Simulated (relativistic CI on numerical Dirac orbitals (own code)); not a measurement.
**Run report: Ru⁷⁺, relativistic CI calculation**

Ru⁷⁺. Computed at this level: Dirac-Coulomb-Breit CI, KLI orbitals optimised for each configuration, model QED (radiative potential, 1s self-energy scaled to tabulated hydrogen-like ionisation energies), P86 correlation energy added to each configuration (relativistic CI on numerical Dirac orbitals, in-house).

### The input
```
atom Ru  Z=44  charge=7  electrons=37
nucleus A=102  rms_radius_fm=4.4809
hamiltonian dirac-coulomb  breit=on  qed=on  c_scale=1
orbitals kli  potential=per-configuration
slater_scale 1
correlation p86
mixing on
configurations
  [Kr] 4d
  [Kr] 5s
  [Kr] 4f
  [Ar] 3d10 4s2 4p5 4d2
  [Kr] 5p
  [Ar] 3d10 4s 4p6 4d2
  [Kr] 5d
  [Ar] 3d10 4s2 4p5 4d 4f
  [Kr] 6s
  [Kr] 6p
  [Kr] 5f
  [Ar] 3d10 4s2 4p5 4d 5s
  [Kr] 6d
  [Kr] 5g
  [Ar] 3d10 4p6 4d3
  [Ar] 3d10 4p5 4d4
end
```

Hardware: 1 thread of Arm Neoverse V2, 24 GiB of memory available, shared host.

The run was one of a batch that the task file lists, launched with:
```bash
python <driver script> task.json out
```

The program writes its results to a structured record and prints no log; tables and figures of this report are taken from that record.

### The lowest 20 levels

| Configuration | Level | E (eV) | LS purity (%) | Landé g | Lifetime (s; – stable or not computed) |
| --- | --- | --- | --- | --- | --- |
| 4p⁶ 4d | ²D₃/₂ | 0 | 99 | 0.799 | – |
| 4p⁶ 4d | ²D₅/₂ | 0.5228 | 99 | 1.200 | 1.2×10⁰ |
| 4p⁶ 5s | ²S₁/₂ | 29.67 | 100 | 2.002 | 4.0×10⁻⁶ |
| 4p⁶ 5p | ²P°₁/₂ | 39.33 | 99 | 0.666 | 4.8×10⁻¹¹ |
| 4p⁶ 5p | ²P°₃/₂ | 40.33 | 99 | 1.334 | 4.6×10⁻¹¹ |
| 4p⁵ 4d² | ⁴D°₁/₂ | 43.22 | 99 | 0.013 | 5.0×10⁻⁸ |
| 4p⁵ 4d² | ⁴D°₃/₂ | 43.41 | 94 | 1.180 | 3.0×10⁻⁸ |
| 4p⁵ 4d² | ⁴D°₅/₂ | 43.73 | 88 | 1.350 | 3.0×10⁻⁸ |
| 4p⁵ 4d² | ⁴D°₇/₂ | 44.25 | 86 | 1.396 | 8.4×10⁻⁹ |
| 4p⁶ 4f | J = 5/2 (odd, mixed) | 44.80 | 47 | 0.867 | 9.2×10⁻¹⁰ |
| 4p⁶ 4f | J = 7/2 (odd, mixed) | 45.09 | 52 | 1.142 | 4.9×10⁻¹⁰ |
| 4p⁵ 4d² | ⁴G°₁₁/₂ | 45.50 | 99 | 1.272 | – |
| 4p⁵ 4d² | ⁴G°₉/₂ | 45.59 | 82 | 1.194 | – |
| 4p⁵ 4d² | ⁴P°₅/₂ | 45.76 | 87 | 1.540 | 2.0×10⁻⁸ |
| 4p⁵ 4d² | ⁴G°₇/₂ | 45.93 | 65 | 1.054 | 4.0×10⁻⁸ |
| 4p⁵ 4d² | ⁴P°₃/₂ | 46.35 | 81 | 1.651 | 1.4×10⁻⁸ |
| 4p⁵ 4d² | J = 5/2 (odd, mixed) | 46.37 | 43 | 0.839 | 4.5×10⁻⁹ |
| 4p⁵ 4d² | [(4p₃/₂)³ (4d₃/₂)²] J = 3/2 | 46.75 | 42 | 0.744 | 1.5×10⁻⁹ |
| 4p⁵ 4d² | ⁴P°₁/₂ | 46.96 | 85 | 2.437 | 2.6×10⁻⁸ |
| 4p⁵ 4d² | ²D°₅/₂ | 47.22 | 67 | 1.079 | 6.5×10⁻⁹ |

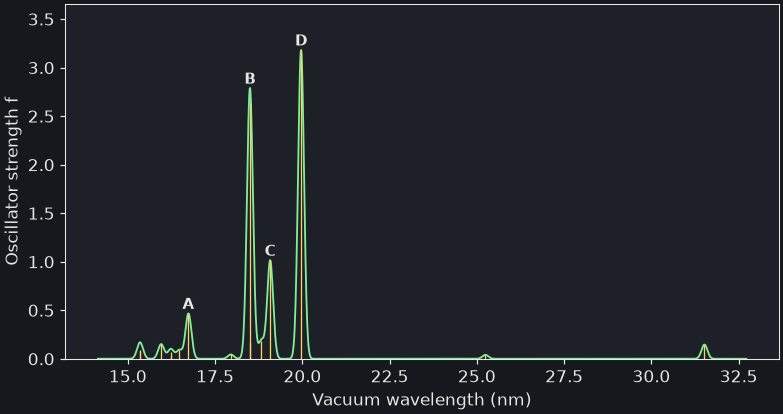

Fig. 1: Absorption lines from the lowest level (oscillator strengths f) for Ru VIII (Ru⁷⁺). The envelope is a Gaussian of full width 0.2 nm, scaled to the tallest stick. A: 4s² 4p⁶ 5f ²F°₅/₂ ← 4s² 4p⁶ 4d ²D₃/₂, 16.74 nm, f = 0.47; B: 4s² 4p⁵ 4d² ²D°₃/₂ ← 4s² 4p⁶ 4d ²D₃/₂, 18.50 nm, f = 2.6; C: 4s² 4p⁵ 4d² ²P°₁/₂ ← 4s² 4p⁶ 4d ²D₃/₂, 19.08 nm, f = 1.0; D: 4s² 4p⁵ 4d² ²F°₅/₂ ← 4s² 4p⁶ 4d ²D₃/₂, 19.96 nm, f = 3.2. The strongest, D, lies in the extreme ultraviolet region.

### Summary

```tsv
quantity	value
outcome	converged
lowest level	4s² 4p⁶ 4d ²D₃/₂
first excited level	4s² 4p⁶ 4d ²D₅/₂, 4,217 cm⁻¹
ionisation energy	111.479 eV
levels computed	414
SCF iterations	139
wall time	0.81 s
```

### Remarks

To bear in mind: configurations can be misplaced by up to about 7 % of their energy; only a limited list of configurations is included, so lower levels can be missing; only lines among the lowest 200 of 414 levels are drawn.
